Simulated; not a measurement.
# Optical spectrum of TlSe (model structure), level by level

Settings are changed, step by step, from a base run on TlSe (model structure). The cell was made here by substitution or stacking, whether or not such a phase is known.

Calculated with an electronic-structure code; DFT, PBE, plane-wave PAW, default files, scalar-relativistic, independent-particle optical response without local fields.

## (1) The starting structure

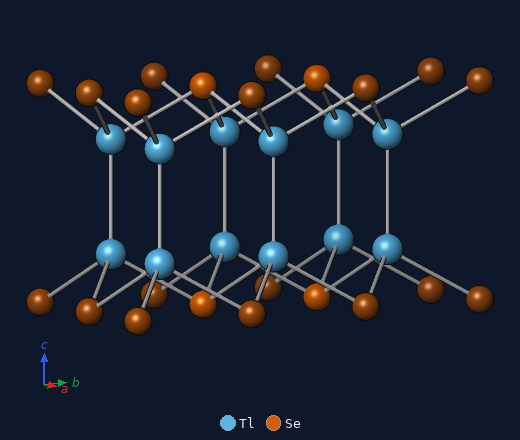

The cell as given, from the side, with the c axis up (thallium blue, selenium orange). 1×2×1 cells are drawn. Some periodic images of atoms are drawn too.

The cell holds 4 atoms: 2 Tl and 2 Se. Cell: a = 4.089 Å, b = 4.089 Å, c = 34.524 Å, α = 90.0°, β = 90.0°, γ = 120.0°. All In replaced by Tl in a single layer of InSe. Vacuum lies along c. The height across the vacuum is the one that the program set for its solve, not the one typed.

## (2) Relaxation

The structure was built or cut out here, so it is relaxed before any spectrum is computed.

This step: DFT, PBE, plane-wave PAW, default files, scalar-relativistic, relaxation.

input.yaml

```yaml
crystal:
  lattice:
    - [4.08903844, 0.0, 0.0]
    - [-2.04451922, 3.54121116, 0.0]
    - [0.0, 0.0, 21.30730456]
  atoms:
    - { symbol: Tl, position: [0.0, 0.0, 0.56624279] }
    - { symbol: Tl, position: [0.0, 0.0, 0.43375721] }
    - { symbol: Se, position: [0.33333333, 0.66666667, 0.62582535] }
    - { symbol: Se, position: [0.33333333, 0.66666667, 0.37417465] }
  periodic: [true, true, false]
kpoints:
  mp_grid: { grid: [8, 8, 1] }
scf:
  occupations: { method: fermi_dirac, width: 0.05 }
hamiltonian:
  xc: pbe
  pseudopotentials: { kind: paw }
output:
  forces: true
  stress: true
relax:
  f_tol: 0.02
  max_steps: 50
  cell: {}
```

Launch:

```console
$ dft run input.yaml --threads 4 --pin off --max-ram 8192MiB --backend cpu --events-out ev --progress --plain --runs-dir out
```

Numbers of over 12 decimals in the logs are rounded to 6 here.

The program printed:

```text
[...]
cell:  # Å, volume = 536.9274 Å³
    - [4.237717, 0, 0.0]
    - [-2.118858, 3.669970, 0.0]
    - [0.0, 0.0, 34.523996]
  atoms:
    - { symbol: Tl, position: [-1.8503717008154215e-17, 1.8503717008154225e-17, 0.350703] }
    - { symbol: Tl, position: [-1.8503717008154215e-17, 1.8503717008154225e-17, 0.266471] }
    - { symbol: Se, position: [0.333333, 0.666667, 0.387980] }
    - { symbol: Se, position: [0.333333, 0.666667, 0.229194] }
[key lines of the parts left out:]
SCF converged after 8 iterations
Free energy (F): -33827.155732 eV
Fermi energy:    -5.583553 eV
P = ½ c Tr σ = 0.0123 N/m
```

The job ended after 13 s (4 threads of AMD EPYC 9R14 (Zen 4), shared host; peak memory 0.92 GiB).

With the open boundary the program solves in a cell lengthened to 34.5 Å along the normal; volumes below are of that cell.

The steps of the relaxation:

| step | energy less that of the first step (eV) | largest force component (eV/Å) | volume (Å³) |
| --- | --- | --- | --- |
| 1 | 0.0000 | 0.6140 | 499.91 |
| 2 | -0.0725 | 0.4431 | 514.93 |
| 3 | -0.1233 | 0.0589 | 524.70 |
| 4 | -0.1291 | 0.0329 | 532.98 |
| 5 | -0.1299 | 0.0063 | 536.93 |
| 6* | -0.1315 | 0.0065 | 536.93 |

Relaxation steps marked * repeat the geometry before them on a plane-wave basis chosen anew for their cell, so energy and pressure can jump there.

Forces are held to the 12 operations that the run works with; a distortion that breaks them can't arise in this run.

```csv
cell as run,before,after,change
a (Å),4.089,4.238,+3.6 %
b (Å),4.089,4.238,+3.6 %
```

The atoms that moved most (Å, along periodic axes as changes of fractional coordinates times the final cell, across vacuum about the mean position):

```csv
atom,dx,dy,dz,length
Se3,0.000,0.000,0.060,0.060
Se4,0.000,0.000,-0.060,0.060
Tl2,0.000,0.000,-0.043,0.043
Tl1,0.000,0.000,0.043,0.043
```

The relaxation ends with a largest force component of 0.0065 eV/Å.

## (3) Spectrum

With the density converged, the vertical transitions are summed over the zone.

This step: DFT, PBE, plane-wave PAW, default files, scalar-relativistic, independent-particle optical response without local fields.

input.yaml

```yaml
crystal:
  lattice:
    - [4.2377166815, 0.0, 0.0]
    - [-2.1188583408, 3.6699703002, 0.0]
    - [0.0, 0.0, 20.48]
  atoms:
    - { symbol: Tl, position: [0.0, 0.0, 0.5709971777] }
    - { symbol: Tl, position: [0.0, 0.0, 0.4290028223] }
    - { symbol: Se, position: [0.3333333333, 0.6666666667, 0.6338367221] }
    - { symbol: Se, position: [0.3333333333, 0.6666666667, 0.3661632779] }
kpoints:
  mp_grid: { grid: [7, 7, 1] }
scf:
  occupations: { method: fixed }
hamiltonian:
  xc: pbe
  pseudopotentials: { kind: paw }
output:
  optics:
    e_range: [0, 15]
    de: 0.05
    sigma: 0.1
    nscf_kmesh: { grid: [15, 15, 1] }
    bands: { spectra_wanted_up_to: 15 }
```

The program printed:

```text
[...]
Crystal: 4 atoms, lattice volume = 318.511 Å³
Basis set: ecut = 420 eV, 6195 PW (Γ)
Bands: 35, of which v1, the nominal top of the filled ones, is band 29 counted from 1 (28 counted from 0)
[...]
k-points: 8 of 49 (time reversal used)
[...]
SCF 1 converged in 10 iterations: F = -33827.154347 eV  dr2 = 3.71e-12
[...]
SCF converged after 10 iterations
Free energy (F): -33827.154347 eV
[...]
Fermi energy:    -1.010736 eV
[...]
(head of the table of spectra)
# eps_inf(xx yy zz) = 5.383127 5.383127 7.071551
# eps_inf_bands = all
# eps_inf_summed_bands(xx yy zz) = 5.329769 5.329769 7.018503
# eps_inf_completed(xx yy zz) = 5.383127 5.383127 7.071551
# k_sum = mesh_cells
# eps2_relative_error = 0.0011
# eps_inf_relative_error = 0.0038
# f_sum_n_eff(xx yy zz) = 27.409158 27.409158 27.441545 of n_electrons = 58.000000
# f_sum_n_eff_momentum_only(xx yy zz) = 21.301712 21.301712 21.297538
# n_bands = 96
# n_bands_set_by = photon_energy
# valid_up_to_ev = 21.062269
# evaluated_top_ev = 70.300000
# all_electron_strengths = true
# band_completion = completed
# lanczos_steps = 8
# wanted_up_to_ev = 15.000000
# change_inside_cells = 0.0016 (estimated)
```

It took 52 s on 4 threads; peak memory 1.7 GiB.

This step gave:

- static polarisability along x: 7.143 Å
- onset (0.5 % absorbance, or the direct gap if higher): 0.9109 eV
- strongest absorbance peak: 3.869 eV
- peak absorbance: 23.86 %
- least direct gap on the mesh: 0.5870 eV
- bands summed: 96
- spectra valid up to: 21.06 eV
- program's estimate of the k-sum error in Im epsilon: 0.11 %
- electrons in the f-sum: 27.41

The absorbance of the free sheet, E ∥ x or y has structure finer than the step of the table below, so its rows give means over 1 eV, whole bins alone (the curve runs from 0 to 15 eV). Peaks (eV: height): 2.5: 17.8, 2.9: 17.4, 3.9: 23.7, 5.0: 16.3, 5.7: 19.9, 9.1: 9.92, 13.8: 5.30.

Absorbance of the free sheet, E ∥ x or y against photon energy; means over each step:

| photon energy (eV) | absorbance of the free sheet, E ∥ x or y (%) |
| --- | --- |
| 1 | 1.47 |
| 2 | 6.03 |
| 3 | 11.4 |
| 4 | 13.0 |
| 5 | 13.5 |
| 6 | 16.6 |
| 7 | 9.17 |
| 8 | 5.19 |
| 9 | 7.85 |
| 10 | 6.82 |
| 11 | 5.32 |
| 12 | 4.32 |
| 13 | 2.88 |
| 14 | 3.79 |

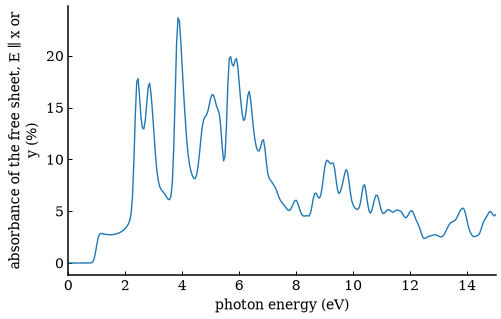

Absorbance of the free sheet, E ∥ x or y against photon energy.

## (4) Open boundary along the normal

Images of the sheet along the normal can still act on each other, so their distance or their coupling is changed.

Edit input.yaml of step 3 so:

```diff
@@ -10,2 +10,3 @@
     - { symbol: Se, position: [0.3333333333, 0.6666666667, 0.3661632779] }
+  periodic: [true, true, false]
 kpoints:
```

The program printed:

```text
[...]
Crystal: 4 atoms, lattice volume = 540.658 Å³
Basis set: ecut = 420 eV, 10503 PW (Γ)
Bands: 35, of which v1, the nominal top of the filled ones, is band 29 counted from 1 (28 counted from 0)
[...]
k-points: 8 of 49 (time reversal used)
[...]
SCF 1 converged in 10 iterations: F = -33827.154383 eV  dr2 = 6.24e-12
[...]
SCF converged after 10 iterations
Free energy (F): -33827.154383 eV
[...]
Fermi energy:    -5.888806 eV
[...]
(head of the table of spectra)
# eps_inf(xx yy zz) = 3.582063 3.582063 4.576721
# eps_inf_bands = all
# eps_inf_summed_bands(xx yy zz) = 3.551766 3.551766 4.546615
# eps_inf_completed(xx yy zz) = 3.582063 3.582063 4.576721
# k_sum = mesh_cells
# eps2_relative_error = 0.0011
# eps_inf_relative_error = 0.0039
# f_sum_n_eff(xx yy zz) = 27.832674 27.832674 27.853816 of n_electrons = 58.000000
# f_sum_n_eff_momentum_only(xx yy zz) = 21.535757 21.535757 21.543196
# n_bands = 121
# n_bands_set_by = photon_energy
# valid_up_to_ev = 21.580141
# evaluated_top_ev = 71.150000
# all_electron_strengths = true
# band_completion = completed
# lanczos_steps = 7
# wanted_up_to_ev = 15.000000
# change_inside_cells = 0.0012 (estimated)
```

Elapsed: 2 min, on 4 threads; peak memory 2.1 GiB; 7.5 min of CPU time.

Read-outs, printed or worked out from the files:

| Quantity | Value |
| --- | --- |
| bands summed | 121 |
| spectra valid up to | 21.58 eV |
| electrons in the f-sum | 27.83 |

The absorbance of the free sheet has structure finer than the step of the table below, so its rows give means over 1 eV, whole bins alone (the curve runs from 0 to 15 eV). Peaks (eV: height): base run 2.5: 17.8, 2.9: 17.4, 3.9: 23.7, 5.0: 16.3, 5.7: 19.9, 9.1: 9.92, 13.8: 5.30; open boundary along the normal 2.5: 17.8, 2.9: 17.4, 3.9: 23.7, 5.0: 16.3, 5.7: 19.9, 6.3: 17.0, 9.3: 10.5.

The runs together. The absorbance of the free sheet by photon energy; means over each step:

```csv
photon energy (eV),base run (%),open boundary along the normal (%)
1,1.47,1.47
2,6.03,6.03
3,11.4,11.4
4,13.0,13.0
5,13.5,13.5
6,16.6,16.6
7,9.17,9.06
8,5.19,5.20
9,7.85,7.97
10,6.82,6.84
11,5.32,5.27
12,4.32,4.34
13,2.88,2.80
14,3.79,3.84
```

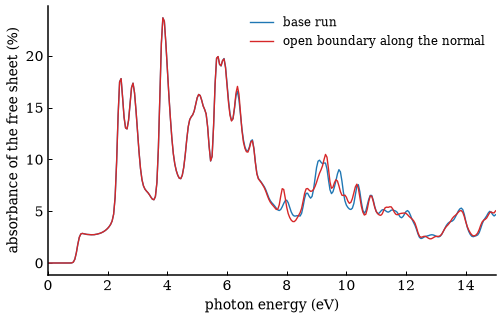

Absorbance of the free sheet against photon energy.

The static polarisability stays at 7.14 Å, the least direct gap stays at 0.587 eV, the onset stays at 0.911 eV and the strongest peak stays at 3.87 eV, at 2.3 times the base run's time.

## (5) A changed input

In this try the input is made faulty on purpose, to show what that does.

Edit input.yaml of step 4 so:

```diff
@@ -10,3 +10,2 @@
     - { symbol: Se, position: [0.3333333333, 0.6666666667, 0.3661632779] }
-  periodic: [true, true, false]
 kpoints:
@@ -15,2 +14,3 @@
   occupations: { method: fixed }
+  max_iter: 60
 hamiltonian:
@@ -23,3 +23,4 @@
     sigma: 0.1
-    nscf_kmesh: { grid: [15, 15, 1] }
+    nscf_kmesh: { grid: [1, 1, 1] }
     bands: { spectra_wanted_up_to: 15 }
+    kdotp_interpolation: "off"
```

The program printed:

```text
[...]
Crystal: 4 atoms, lattice volume = 318.511 Å³
Basis set: ecut = 420 eV, 6195 PW (Γ)
Bands: 35, of which v1, the nominal top of the filled ones, is band 29 counted from 1 (28 counted from 0)
Symmetry: 12 space group operations
[...]
k-points: 8 of 49 (time reversal used)
[...]
SCF iter   1: F=—  HF=-33827.157944 eV  |F-HF|=—  |Δ(HF+E_count)|=         —  Δρ=2.25e-3  dr2=1.81e-2  ethr=1.77e-3  ⟨swp⟩=5.1  Hψ=1034  notcnv=0  defer=32
[...]
SCF iter  10: F=-33827.154347 eV  HF=-33827.154347 eV  |F-HF|=1.46e-11  |Δ(HF+E_count)|=  2.91e-11  Δρ=3.31e-8  dr2=3.71e-12  ethr=1.00e-12  ⟨swp⟩=11.8  Hψ=1218  notcnv=0
SCF 1 converged in 10 iterations: F = -33827.154347 eV  dr2 = 3.71e-12
[...]
NSCF: frozen V_eff on 1 k-points
WARN: output.optics: on 5 of the rows wanted, those up to 15.000 eV, the energy-loss function is not bounded in the bands left out, and is left empty along some axis. In full: what the bands over the 96 summed would add to eps1, eps2 and the energy-loss function is held between a lower and an upper bound (13 Lanczos steps). eps1, eps2 and their loss function (loss_summed_bands) are given on every row as the summed ba [...]
SCF converged after 10 iterations
Free energy (F): -33827.154347 eV
[...]
Internal energy: -33827.154347 eV  (E = F + TS)
E sigma→0 (E₀):  -33827.154347 eV
Fermi energy:    -1.010736 eV
[...]
--- Band table (eV; the first three rows and the last of 8) ---
  k-point 0: bands = [... 25 lower, -1.5745, -1.4866, -1.4866, -1.0943, -0.5074, 1.1488, 3.7861, 3.7861, ... 2 higher]
  k-point 1: bands = [... 25 lower, -2.1483, -1.7736, -1.6594, -1.0107, 0.1313, 1.8383, 2.9749, 3.9436, ... 2 higher]
  k-point 2: bands = [... 25 lower, -2.5514, -2.1710, -2.0084, -1.2599, 0.3703, 1.5908, 3.3776, 3.5842, ... 2 higher]
  k-point 7: bands = [... 25 lower, -3.2721, -2.7473, -2.2327, -1.9680, 0.6096, 2.0349, 3.0551, 4.1757, ... 2 higher]
```

Wall time 3.6 s (4 threads); peak memory 0.63 GiB.

The run finished. A setting was moved off its sound value on purpose, so it serves as a test and not as the result.

The fault put into the input: one k-point with the interpolation off (output.optics.kdotp_interpolation = "off" and output.optics.nscf_kmesh.grid = [1, 1, 1]).

The base run's input doesn't have this fault.

The static polarisability goes from 7.14 to 103 Å and the least direct gap stays at 0.587 eV, in 6.8 % of the base run's time.

The absorbance of the free sheet has structure finer than the step of the table below, so its rows give means over 1 eV, whole bins alone (the curve runs from 0 to 15 eV). Peaks (eV: height): sound run 2.5: 17.8, 2.9: 17.4, 3.9: 23.7, 5.0: 16.3, 5.7: 19.9, 9.1: 9.92, 13.8: 5.30; this run 1.0: 40.6, 2.7: 47.2, 4.9: 27.3, 5.3: 49.9, 6.5: 49.0, 9.8: 30.8, 10.3: 35.1.

The runs together. Table of absorbance of the free sheet by photon energy; means over each step:

| photon energy (eV) | sound run (%) | this run (%) |
| --- | --- | --- |
| 1 | 1.47 | 11.3 |
| 2 | 6.03 | 0.0520 |
| 3 | 11.4 | 12.4 |
| 4 | 13.0 | 0 |
| 5 | 13.5 | 17.1 |
| 6 | 16.6 | 5.35 |
| 7 | 9.17 | 9.91 |
| 8 | 5.19 | 0.00437 |
| 9 | 7.85 | 2.4e-4 |
| 10 | 6.82 | 14.2 |
| 11 | 5.32 | 7.86 |
| 12 | 4.32 | 6.35 |
| 13 | 2.88 | 2.17 |
| 14 | 3.79 | 4.07 |

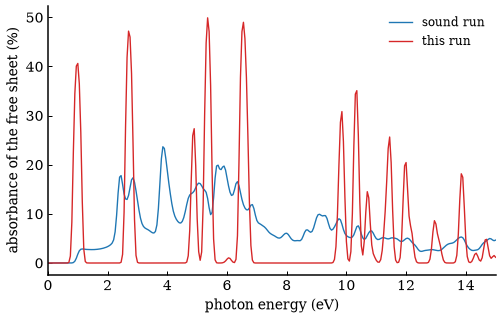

Absorbance of the free sheet against photon energy.

## (6) Sum at the mesh points, 13×13×1

Without k·p interpolation the sum runs over the mesh points alone, as most programs do it; it is cheaper and noisier.

Edit input.yaml of step 5 so:

```diff
@@ -14,3 +14,2 @@
   occupations: { method: fixed }
-  max_iter: 60
 hamiltonian:
@@ -23,4 +22,4 @@
     sigma: 0.1
-    nscf_kmesh: { grid: [1, 1, 1] }
+    nscf_kmesh: { grid: [13, 13, 1] }
+    kdotp_interpolation: "off"
     bands: { spectra_wanted_up_to: 15 }
-    kdotp_interpolation: "off"
```

The program printed:

```text
[...]
Crystal: 4 atoms, lattice volume = 318.511 Å³
Basis set: ecut = 420 eV, 6195 PW (Γ)
Bands: 35, of which v1, the nominal top of the filled ones, is band 29 counted from 1 (28 counted from 0)
[...]
k-points: 8 of 49 (time reversal used)
[...]
SCF 1 converged in 10 iterations: F = -33827.154347 eV  dr2 = 3.71e-12
[...]
SCF converged after 10 iterations
Free energy (F): -33827.154347 eV
[...]
Fermi energy:    -1.010736 eV
[...]
(head of the table of spectra)
# eps_inf(xx yy zz) = 5.431520 5.431520 7.072069
# eps_inf_bands = all
# eps_inf_summed_bands(xx yy zz) = 5.378155 5.378155 7.019014
# eps_inf_completed(xx yy zz) = 5.431520 5.431520 7.072069
# k_sum = mesh_points (output.optics.kdotp_interpolation: off)
# eps_inf_relative_error = 0.0087
# f_sum_n_eff(xx yy zz) = 27.417034 27.417034 27.434273 of n_electrons = 58.000000
# f_sum_n_eff_momentum_only(xx yy zz) = 21.313987 21.313987 21.295797
# n_bands = 96
# n_bands_set_by = photon_energy
# valid_up_to_ev = 21.116168
# evaluated_top_ev = 70.250000
# all_electron_strengths = true
# band_completion = completed
# lanczos_steps = 8
# wanted_up_to_ev = 15.000000
```

Wall time 19 s (4 threads); peak memory 1.1 GiB.

Read-outs, printed or worked out from the files:

```
static polarisability along x : 7.222 Å
bands summed                  : 96
spectra valid up to           : 21.12 eV
electrons in the f-sum        : 27.42
```

The sum runs over mesh points 0.13 Å⁻¹ apart with no interpolation, so peaks are partly noise of the mesh and static values carry its error.

The absorbance of the free sheet has structure finer than the step of the table below, so its rows give means over 0.5 eV, whole bins alone (the curve runs from 0 to 15 eV). Peaks (eV: height): base run 2.45: 17.8, 2.85: 17.4, 3.85: 23.7, 5.05: 16.3, 5.70: 19.9, 9.10: 9.92, 13.85: 5.30; sum at the mesh points, 13×13×1 2.85: 16.9, 3.80: 19.9, 4.10: 26.1, 4.95: 17.4, 5.80: 22.8, 9.10: 11.4, 10.35: 8.27.

The runs together. Table of absorbance of the free sheet by photon energy; means over each step:

| photon energy (eV) | base run (%) | sum at the mesh points, 13×13×1 (%) |
| --- | --- | --- |
| 0.5 | 8.0e-5 | 6.8e-4 |
| 1.0 | 1.56 | 1.32 |
| 1.5 | 2.76 | 2.90 |
| 2.0 | 3.62 | 3.73 |
| 2.5 | 14.0 | 14.2 |
| 3.0 | 12.5 | 12.3 |
| 3.5 | 7.59 | 8.65 |
| 4.0 | 17.4 | 17.9 |
| 4.5 | 9.86 | 7.65 |
| 5.0 | 15.2 | 15.2 |
| 5.5 | 14.6 | 14.4 |
| 6.0 | 16.9 | 17.5 |
| 6.5 | 13.4 | 13.3 |
| 7.0 | 9.39 | 9.61 |
| 7.5 | 5.97 | 5.80 |
| 8.0 | 5.40 | 4.97 |
| 8.5 | 5.37 | 5.64 |
| 9.0 | 8.43 | 8.45 |
| 9.5 | 8.06 | 8.05 |
| 10.0 | 6.35 | 6.07 |
| 10.5 | 6.08 | 6.31 |
| 11.0 | 5.49 | 5.44 |
| 11.5 | 5.01 | 4.99 |
| 12.0 | 4.61 | 4.47 |
| 12.5 | 2.78 | 2.95 |
| 13.0 | 2.67 | 2.57 |
| 13.5 | 4.02 | 4.04 |
| 14.0 | 4.00 | 4.13 |
| 14.5 | 3.46 | 3.35 |

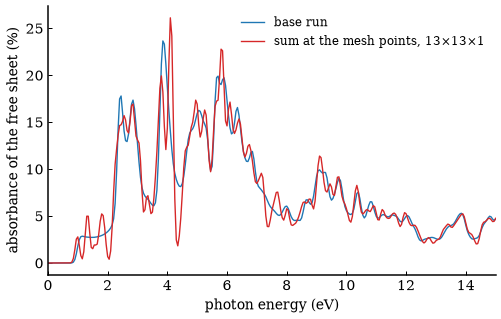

Absorbance of the free sheet against photon energy.

The static polarisability goes from 7.14 to 7.22 Å and the least direct gap stays at 0.587 eV, in 37 % of the base run's time.

(Continued in part 2 of 2.)

[Logs are printed without paths, hosts, clocks, repeated set-up lines and the standing remarks that a program may print on its own settings, such as how far it seeks lower states.]

[Hosts, paths, dates, database ids (printed as entryN), source tags and the programs' standing remarks are cut or masked in the printed files.]
